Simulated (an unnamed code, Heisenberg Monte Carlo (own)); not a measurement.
# Li2CoCl4: checking a spin model with pencil and paper

The couplings of Li2CoCl4 come from one DFT run. What ordering temperature do they give in mean field, and can the program's values be reproduced by hand?

Program: the unnamed code. Level of theory: PBEsol with U = 3.5 eV on Co d; plane-wave spin-polarised DFT, collinear, default PAW files, exchange couplings from one run's states. Results are calculated unless marked as measured.

Experimental background.

“Zero-field magnetic structure and metamagnetic phase transitions of the cobalt chain compound Li2CoCl4” (2023, arxiv:2307.06899) reports for Li2CoCl4, low temperature orthorhombic, by magnetic susceptibility (powder from solidified melt): ordering temperature (Neel temperature at 1 kOe) 6.8 K [from the susceptibility peak in a 1 kOe field, not zero field].

In doubt: couplings from runs with rigid moments are approximate, which bears on exchange couplings and what follows from them.

### 1. Set-up

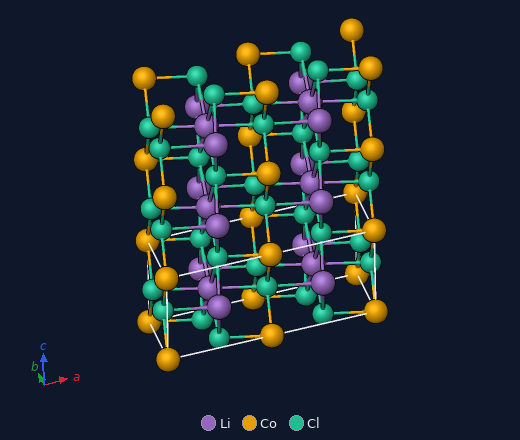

The starting structure, seen slightly off an axis (lithium purple, cobalt orange, chlorine teal). 1×1×3 cells are drawn. Some periodic images of atoms are drawn too.

### 2. The couplings

input.yaml reads:

```yaml
crystal:
  lattice:
    - [7.23844348, -9.83113578, 0.0]
    - [7.23844348, 0.0, 0.0]
    - [0.0, 0.0, 3.58948008]
  atoms:
    - { symbol: Li, position: [0.25, 0.0, 0.5] }
    - { symbol: Li, position: [0.75, 0.0, 0.5] }
    - { symbol: Li, position: [0.75, 0.5, 0.5] }
    - { symbol: Li, position: [0.25, 0.5, 0.5] }
    - { symbol: Co, position: [0.0, 0.0, 0.0], spin: 2.5 }
    - { symbol: Co, position: [0.5, 0.0, 0.0], spin: -2.5 }
    - { symbol: Cl, position: [0.0, 0.77130017, 0.5] }
    - { symbol: Cl, position: [0.5, 0.77130017, 0.5] }
    - { symbol: Cl, position: [0.2664696, 0.2335304, 0.0] }
    - { symbol: Cl, position: [0.7664696, 0.2335304, 0.0] }
    - { symbol: Cl, position: [0.0, 0.22869983, 0.5] }
    - { symbol: Cl, position: [0.5, 0.22869983, 0.5] }
    - { symbol: Cl, position: [0.7335304, 0.7664696, 0.0] }
    - { symbol: Cl, position: [0.2335304, 0.7664696, 0.0] }
magnetization:
  spin_polarized: true
kpoints:
  mp_grid: { grid: [3, 6, 8] }
  band_path:
    path:
      - [0.0, 0.0, 0.0]
      - [0.0, 0.0, 0.5]
      - [0.5, 0.5, 0.5]
      - [0.5, 0.5, 0.0]
      - [0.0, 0.0, 0.0]
      - [-0.5, 0.0, 0.0]
      - [-0.5, 0.0, 0.5]
    npoints: 11
hamiltonian:
  xc: pbesol
  hubbard:
    sites: [{ species: Co, l: d, u_eff: 3.5, starting_ns: occupation_matrices }]
scf:
  occupations: { method: fermi_dirac, width: 0.1 }
  lower_state_search: "off"
output:
  write_bands: true
  eigenstates:
    nscf_kmesh: { grid: [3, 6, 10] }
    top_band: c102
    exchange_couplings: { magnetic: [{ species: Co }] }
checkpoint:
  read: ground.run
```

On the command line:

```bash
> dft run input.yaml --threads 8 --pin off --max-ram 15360MiB --backend cpu --events-out ev --progress --plain --runs-dir out
```

Numbers of over 12 decimals in the logs are rounded to 6 here.

Output:

```text
Warning: crystal.symmetry: narrowed to the stabiliser of the occupation matrices — unitary ops 8 → 4, anti-unitary 8 → 4; lowered by the specified shells (site 4, l: d), (site 5, l: d); largest admitted image defect 1.3e-15, smallest excluded 5.7e-1 — at a splitting's scale: the group the occupation matrices' own texture admits
[...]
k-point 0 ↑: bands = [... 47 lower, 2.8268, 3.1795, 3.3308, 3.4586, 6.1958, 6.8912, 6.9589, 8.8021, ... 13 higher]
  k-point 1 ↑: bands = [... 47 lower, 2.8060, 3.0358, 3.2365, 3.4152, 6.1994, 6.8614, 6.8902, 9.2528, ... 13 higher]
  k-point 2 ↑: bands = [... 47 lower, 2.8846, 2.9022, 3.1795, 3.4952, 6.1819, 6.8266, 6.8530, 10.1545, ... 13 higher]
  k-point 49 ↓: bands = [... 47 lower, 2.9351, 2.9424, 3.3478, 3.4487, 6.1201, 6.7484, 6.9992, 9.9391, ... 13 higher]
Occupation matrices written to <dir>
[key lines of the parts left out:]
SCF converged after 13 iterations
Magnetization: 0.0000 μB (51.0000 up, 51.0000 down)
Free energy (F): -19500.481794 eV
Fermi energy:    4.845383 eV
```

Wall time 12 min (8 threads of Arm Neoverse V2, shared host); peak memory 5.1 GiB.

This run about the antiferromagnetic state, at constrained moments, gave the couplings below. The convention is E = −Σ J_ij e_i·e_j over ordered pairs of unit vectors, so every pair counts twice and J > 0 favours parallel moments. The Co atoms that carry the moments see the same couplings, so one of them stands for all; s is +1 for neighbours whose moment is parallel in this state and −1 for opposed ones.

| distance (Å) | neighbours z | s | J (meV) |
| --- | --- | --- | --- |
| 3.59 | 2 | +1 | 0.681 |
| 6.10 | 2 | -1 | -0.00175 |
| 6.10 | 2 | -1 | -0.0246 |
| 7.08 | 4 | -1 | -0.19 |
| 7.08 | 4 | -1 | -0.2 |
| 7.18 | 2 | +1 | -0.254 |
| 7.24 | 2 | +1 | -0.058 |

Shells beyond 7.24 Å are left out: from this cut on the running sum stays, over the next shells, within 2.5 % of the sum out to 10.8 Å, so closeness to the program's value is partly built in; the exercise shows the formula.

### 3. Mean-field temperature

Replace the neighbours of one spin by their thermal mean, ⟨e_j⟩ = s_j m ẑ. Since each pair enters the energy twice, the spin feels E = −h e_z with h = 2 J₀ m and J₀ = Σ z s J. A classical unit vector in this field has m = L(h/k_BT), and the Langevin function starts as L(x) ≈ x/3. A solution with m ≠ 0 first appears where 2 J₀/(3 k_BT) = 1.

| distance (Å) | z × s × J | term (meV) | running J₀ (meV) | 2 J₀/3k_B (K) |
| --- | --- | --- | --- | --- |
| 3.59 | 2 × (+1) × (0.681) | 1.36 | 1.36 | 10.5 |
| 6.10 | 2 × (-1) × (-0.00175) | 0.0035 | 1.37 | 10.6 |
| 6.10 | 2 × (-1) × (-0.0246) | 0.0492 | 1.41 | 10.9 |
| 7.08 | 4 × (-1) × (-0.19) | 0.76 | 2.17 | 16.8 |
| 7.08 | 4 × (-1) × (-0.2) | 0.8 | 2.97 | 23.0 |
| 7.18 | 2 × (+1) × (-0.254) | -0.508 | 2.47 | 19.1 |
| 7.24 | 2 × (+1) × (-0.058) | -0.116 | 2.35 | 18.2 |

With k_B = 0.08617 meV/K: T = 2 × 2.351 / (3 × 0.08617) = 18.2 K. The program, summing all shells, gives 17.9 K.

### 4. Energies of other orders

The energy of a collinear order is −Σ z s J a spin, with the signs s of that order. Summed by program over every pair out to 10.8 Å, against the free energies of self-consistent runs at a smearing of 0.1 eV (meV a magnetic atom, above «antiferro q=(1/2,1/2,0) +−»; q in fractions of the reciprocal vectors of the smallest cell):

| typed order | from the couplings | self-consistent | largest moment (μB) |
| --- | --- | --- | --- |
| antiferro q=(0,1/2,0) +− | 1.22 | 1.21 | 2.54 |
| antiferro q=(0,0,1/2) +− | 2.75 | 2.40 | 2.54 |
| ferro + | 3.24 | 3.26 | 2.54 |
| antiferro q=(0,1/2,1/2) +− | 4.07 | 3.77 | 2.54 |
| antiferro q=(1/2,1/2,1/2) +− | 5.75 | 5.53 | 2.54 |

### 5. What came out

* J₀ from the table: 2.35 meV
* mean-field temperature by hand: 18.2 K
* mean-field temperature of the program: 17.9 K

The table gives J₀ = 2.35 meV and a mean-field temperature of 18.2 K, 1.8 % from the program's value. Summed by distance, the neighbours at 7.08 Å support the order most, with 1.56 meV. The negative terms, 2 of 7, work against the order and lower J₀ by 0.624 meV together. The couplings miss the energies of the other orders by up to 14 %; leaving out the last 1 Å of pairs moves the sums by up to 0.0290 meV. Fluctuations lower the estimate: 10.9 K by Tyablikov, 11.8 K by Monte Carlo (own code), smoothed heat-capacity peak and 13.0 K by its susceptibility peak, against 17.9 K in mean field. Possible causes of the miss against experiment: the U used is a customary value (see the range over U); the cell is not a measured one.

To bear in mind: The temperatures are classical; the common factor (S+1)/S = 1.7 would raise each of them and widen every miss. On simple test lattices, Monte Carlo cells of this size put the heat-capacity peak about 5 % under the transition. In sibling runs with other settings (the Hubbard U, the kind of rotation and the functional; 1 of 3 at rigid moments) this order has 24.4 K in mean field; it is not, or not firmly, in 2 (U = 0 and rigid moments). This exercise is set only for crystals whose listed pairs give the program's mean-field value within 4 %, so that agreement is no test of the method. Temperatures are for classical spins of fixed length. The cell is a computed entry of a database, at its computed volume; whether it is the phase that this substance takes at low temperature was not checked, so the results belong to this structure alone. The program's own search for lower states was off in the run that this rests on.

Comparison with the measured values:

```
                quantity  measured  mean field, by hand       Tyablikov  Monte Carlo (own code), smoothed heat-capacity peak  its susceptibility peak
ordering temperature (K)       6.8      18.2 (+167.4 %)  10.9 (+59.9 %)                                       11.8 (+73.6 %)           13.0 (+91.5 %)
```

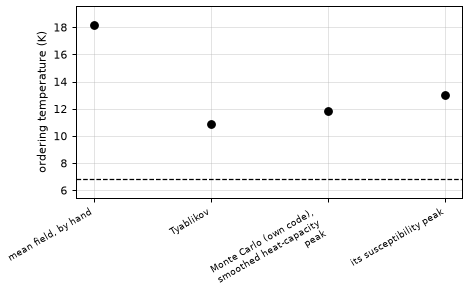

The ordering temperature by level; the dashed line is the measured value.

Measured values from arxiv:2307.06899 (2023).

Verdict: For the ordering temperature, of the levels listed nearest comes Tyablikov (+59.9 %) and farthest mean field, by hand (+167.4 %). No cell relaxation is part of this session.

[Logs and program files are shortened in this print: banners, set-up blocks, solver, clock and traceback lines can be left out without a mark of their own.]

[Logs are printed without paths, hosts, clocks, repeated set-up lines and the standing remarks that a program may print on its own settings, such as how far it seeks lower states.]

[Hosts, paths, dates, database ids (printed as entryN), source tags and the programs' standing remarks are cut or masked in the printed files.]

[Where a cell is said to come from a database of computed structures, the database is the Materials Project.]
